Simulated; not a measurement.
Run report: CuTe, single-point calculation

CuTe (Pmmn, 4 atoms in the cell), computed with DFT, r2SCAN, plane waves, PAW, no spin polarisation.

The structure derives from an entry of the Crystallography Open Database. The geometry comes from this level: r2scan-rvv10. It belongs to a series of runs on one base structure; here: scf.mixing.preconditioner = resta. Figures and captions count atoms from 1; the log counts them from 0 in places.

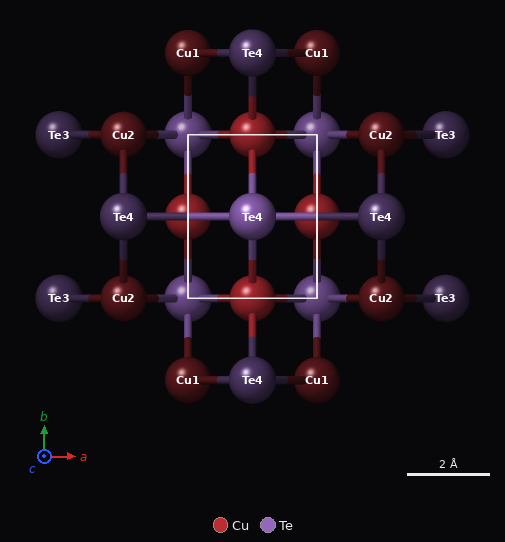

*The structure as given in the input (ball-and-stick view of the cell of the calculation, along the c axis; neighbours outside the cell are drawn fainter; atoms are numbered from 1 in the order of the input). An atom can appear more than once, as a periodic image.*

### Summary

```tsv
quantity	value
outcome	converged
space group (tolerance 0.01 Å)	Pmmn (59)
electrons treated	70
free energy	−27252.3232 eV
Fermi energy	11.021 eV
band gap	none (metallic)
pressure	1.14 GPa
largest force (length of the vector)	0.247 eV/Å
hardware	4 threads of Arm Neoverse V1, 112 GiB of memory available, shared host
wall time	5.6 s (CPU time 21 s)
peak memory	0.63 GiB
```

### Notes

Settings chosen away from the usual ones: scf.mixing.preconditioner = resta.

### Input file
```yaml
crystal:
  lattice:
    - [3.1484250594, 0.0, 0.0]
    - [0.0, 3.9940389133, 0.0]
    - [0.0, 0.0, 7.1697918277]
  atoms:
    - { symbol: Cu, position: [0.0, 0.5, 0.4599832837] }
    - { symbol: Cu, position: [0.5, 0.0, 0.5400167163] }
    - { symbol: Te, position: [0.0, 0.0, 0.2295536635] }
    - { symbol: Te, position: [0.5, 0.5, 0.7704463365] }
kpoints:
  mp_grid: { grid: [6, 4, 4] }
hamiltonian:
  xc: r2scan
scf:
  occupations: { method: fermi_dirac, width: 0.02 }
  n_extra_bands: 5
  mixing: { preconditioner: resta }
output:
  forces: true
  stress: true
  eigenvalues: true
```

Launch command:
```bash
dft run input.yaml --threads 4 --pin off --max-ram 3686MiB --backend cpu --events-out ev --progress --plain --runs-dir out
```

### What the program printed
```
scf.n_extra_bands = 5 over 35 filled bands (N_el = 70.0): the run solves 40 bands
Engine: dft, aarch64-unknown-linux-gnu
Pseudopotentials: kind: paw
Pseudopotential: Cu, paw, valence charge 19, recommended cutoff 500 eV (meta_gga), Cu.paw
Pseudopotential: Te, paw, valence charge 16, recommended cutoff 500 eV (meta_gga), Te.paw
Functional definition: r2SCAN
  parameter k0 = 0.174
  parameter k1 = 0.065
  parameter a1 = 4.9479
  exchange = r2scan_x(k0 = k0, k1 = k1, a1 = a1)
  correlation = r2scan_c
Crystal: 4 atoms, lattice volume = 90.160 Å³
Basis set: ecut = 500 eV, 2295 PW (Γ), exchange–correlation on 96×120×216 points (64 copies of the dense FFT grid, shifted against one another)
Bands: 40, of which v1, the nominal top of the filled ones, is band 35 counted from 1 (34 counted from 0)
Symmetry: 8 space group operations
Space group: Pmmn (ITA 59), of the structure as read, at distance tolerance 4.5e-5 Å
k-points: 36 of 96
Non-local potential: Cu, projectors of the file, l = 0: 3, l = 1: 2, l = 2: 3, l = 3: 1
Non-local potential: Te, projectors of the file, l = 0: 2, l = 1: 2, l = 2: 2, l = 3: 2
PAW form: soft (Blöchl's): semilocal exchange-correlation on the pseudo side does not see the compensation charge
PAW frozen core: Cu, regenerated for the run's functional (the file was generated under x = pbe(κ = 0.804, μ = 0.2195149727645171), c = pbe(β = 0.06672455060314922))
PAW frozen core: Te, regenerated for the run's functional (the file was generated under x = pbe(κ = 0.804, μ = 0.2195149727645171), c = pbe(β = 0.06672455060314922))
PAW one-centre angular grid: Cu, 590 points (default); XC on 160 Gauss nodes
PAW one-centre angular grid: Te, 590 points (default); XC on 160 Gauss nodes
Initial density: superposition of atomic densities (neutral atoms: chi_scale 0, normalization atom), corrected by the library's trained network
Initial wavefunctions: pseudopotential atomic-orbital guess
Functional: x = r2scan, c = r2scan; τ floored in thin density (d = 2e-4 eV/Å³)
SCF iter   1: F=—  HF=-27252.351629 eV  |F-HF|=—  |Δ(HF+E_count)|=         —  Δρ=2.34e-2  dr2=2.98e-1  dr2_τ=3.78e-3  ethr=1.77e-3  ⟨swp⟩=7.1  Hψ=5800  notcnv=0
preconditioner: resta → Resta (q_TF=auto, 2.616 Å⁻¹)  ε∞=8.9, the Penn estimate 8.85317015154808  [insulator: Δε(μ)=0.140 eV  Ē_g=8.137 eV  σ=0.020 eV  W_gap=0.62  ℏωp=22.8 eV]
SCF iter   2: F=—  HF=-27252.364829 eV  |F-HF|=—  |Δ(HF+E_count)|=   1.32e-2  Δρ=1.52e-2  dr2=1.42e-1  dr2_τ=2.20e-3  ethr=4.25e-4  ⟨swp⟩=2.6  Hψ=3052  notcnv=0  defer=19
SCF iter   3: F=—  HF=-27252.324647 eV  |F-HF|=—  |Δ(HF+E_count)|=   4.02e-2  Δρ=4.87e-3  dr2=1.45e-2  dr2_τ=1.64e-4  ethr=2.03e-4  ⟨swp⟩=2.0  Hψ=2080  notcnv=0  defer=19
SCF iter   4: F=—  HF=-27252.322982 eV  |F-HF|=—  |Δ(HF+E_count)|=   1.67e-3  Δρ=7.02e-4  dr2=8.80e-4  dr2_τ=8.68e-6  ethr=2.07e-5  ⟨swp⟩=2.0  Hψ=2279  notcnv=0  defer=18
SCF iter   5: F=—  HF=-27252.323212 eV  |F-HF|=—  |Δ(HF+E_count)|=   2.30e-4  Δρ=4.68e-4  dr2=1.78e-4  dr2_τ=4.20e-6  ethr=1.26e-6  ⟨swp⟩=2.0  Hψ=1923  notcnv=0  defer=18
SCF iter   6: F=—  HF=-27252.323236 eV  |F-HF|=—  |Δ(HF+E_count)|=   2.43e-5  Δρ=1.34e-4  dr2=1.96e-5  dr2_τ=1.76e-7  ethr=2.54e-7  ⟨swp⟩=2.0  Hψ=1975  notcnv=0  defer=18
SCF iter   7: F=—  HF=-27252.323241 eV  |F-HF|=—  |Δ(HF+E_count)|=   5.02e-6  Δρ=3.06e-5  dr2=1.34e-6  dr2_τ=1.31e-8  ethr=2.80e-8  ⟨swp⟩=2.0  Hψ=1994  notcnv=0  defer=18
SCF iter   8: F=-27252.323242 eV  HF=-27252.323242 eV  |F-HF|=9.17e-9  |Δ(HF+E_count)|=   4.41e-7  Δρ=8.76e-6  dr2=6.77e-8  dr2_τ=1.22e-9  ethr=1.43e-10  ⟨swp⟩=4.8  Hψ=6447  notcnv=0
SCF 1 converged in 8 iterations: F = -27252.323242 eV  dr2 = 6.77e-8
  greatest PAW one-centre occupation: 1.000 electrons in one spin orbital (limit 2), on the Cu atom at site 1 (counted from 0), in its partial waves of l = 0
SCF converged after 8 iterations
Free energy (F): -27252.323242 eV
Harris-Foulkes:  -27252.323242 eV  (|F-HF|=9.17e-9)
Internal energy: -27252.321422 eV  (E = F + TS)
E sigma→0 (E₀):  -27252.322332 eV
Entropy (-TS):   -0.001820 eV (-0.455 meV/atom)
Fermi energy:    11.021427 eV
--- Per-component energies (eV) ---
  E_band       = -1474.751915
  E_kinetic    = 961.068475
  E_local      = -16028.221210  (includes V_loc(G=0)·N_el)
  E_nonlocal   = 180.928062
  E_hartree    = 7816.924749
  E_xc         = -396.723166
  E_vxc        = -470.733535  (∫ρ·V_xc dr)
  E_paw        = -12738.877265  (= ΣΔE_a)
  E_vpaw       = -1782.975114  (= ΣTr[D̂ρ^β])
  E_aug_tail   = 0.000212  (compensation charges beyond the density's cutoff)
  E_vtau       = 31.317553  (kinetic-family band-sum trace: ∫τ·v_τ [+ j·A + Jᵃ·Aᵃ] dr)
  E_ewald      = -7047.388775
  E_core_change = -0.032505  (= ΣΔE_core)
  E_smearing   = -0.001820  (= −TS)
  E_closure    = -0.000000  (closes the sum)
  Σ components = -27252.323242   (vs F -27252.323242, Δ=0.00e0)
--- Forces (eV/Å), atoms counted from 1 ---
  atom   1  Cu     0.00000000    -0.00000000     0.01653678
  atom   2  Cu    -0.00000000     0.00000000    -0.01653678
  atom   3  Te    -0.00000000     0.00000000     0.24705492
  atom   4  Te     0.00000000    -0.00000000    -0.24705492
  max |Σ_I F_I| component: 0.00e0 eV/Å
--- Stress (GPa, compression-positive) ---
        4.253184       0.000000      -0.000000
        0.000000       0.044801       0.000000
       -0.000000       0.000000      -0.875545
  P = ⅓ Tr σ = 1.1408 GPa (11.408 kbar)
--- Band table (eV; the first three rows and the last of 36) ---
  k-point 0: bands = ["-105.5780", "-105.5710", "-61.4566", "-61.4544", "-61.4510", "-61.4059", "-61.3673", "-61.3387", "-27.2509", "-27.2509", "-27.1684", "-27.1675", "-27.1500", "-27.1497", "-27.0758", "-27.0740", "-27.0673", "-27.0670", "-2.8388", "-1.8739", "3.9701", "6.3498", "6.5146", "7.3034", "7.6286", "7.6346", "7.6353", "7.7502", "8.2367", "8.4825", "8.6542", "9.0260", "9.6671", "11.1140", "12.7901", "12.9272", "13.9615", "14.2206", "15.0857", "16.0943"]
  k-point 1: bands = ["-105.5780", "-105.5710", "-61.4566", "-61.4544", "-61.4510", "-61.4059", "-61.3673", "-61.3387", "-27.2509", "-27.2509", "-27.1684", "-27.1675", "-27.1500", "-27.1497", "-27.0758", "-27.0740", "-27.0672", "-27.0670", "-2.7411", "-2.0267", "4.3264", "6.1345", "6.4799", "7.3034", "7.4504", "7.6906", "7.7478", "7.8345", "8.2368", "8.4822", "8.7210", "9.0260", "9.1002", "10.8527", "12.8976", "13.6670", "14.0523", "14.1138", "15.5514", "15.7470"]
  k-point 2: bands = ["-105.5780", "-105.5710", "-61.4567", "-61.4544", "-61.4510", "-61.4059", "-61.3673", "-61.3387", "-27.2509", "-27.2509", "-27.1683", "-27.1675", "-27.1499", "-27.1497", "-27.0757", "-27.0741", "-27.0672", "-27.0671", "-2.5753", "-2.2450", "4.8975", "5.6817", "6.4484", "7.3034", "7.3657", "7.7453", "7.7468", "7.9748", "8.2368", "8.4825", "8.6372", "8.8074", "9.0260", "10.5970", "13.0427", "13.8493", "14.0381", "14.4347", "15.8127", "16.0841"]
  k-point 35: bands = ["-105.5744", "-105.5744", "-61.4524", "-61.4524", "-61.4377", "-61.4377", "-61.3503", "-61.3503", "-27.1909", "-27.1909", "-27.1728", "-27.1728", "-27.1684", "-27.1684", "-27.0740", "-27.0740", "-27.0613", "-27.0613", "0.2792", "0.2792", "4.9343", "4.9343", "6.7183", "6.7183", "7.2288", "7.2288", "7.5167", "7.5167", "7.9517", "7.9517", "8.5697", "8.5697", "8.8854", "8.8854", "9.3384", "9.3384", "14.5919", "14.5919", "14.8129", "14.8129"]
```

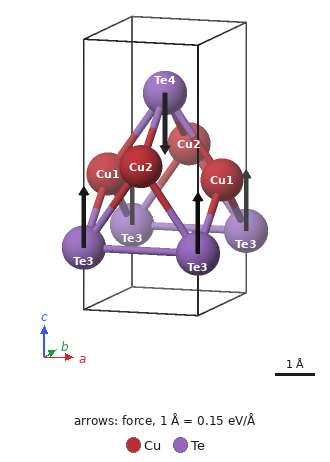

*Forces on the atoms as black arrows (ball-and-stick view of the cell of the calculation, seen slightly off an axis; atoms are numbered from 1 in the order of the input); the smallest are left out.*

The largest act on Te3, Te4 (0.25 eV/Å). The geometry is not a stationary point of this energy.
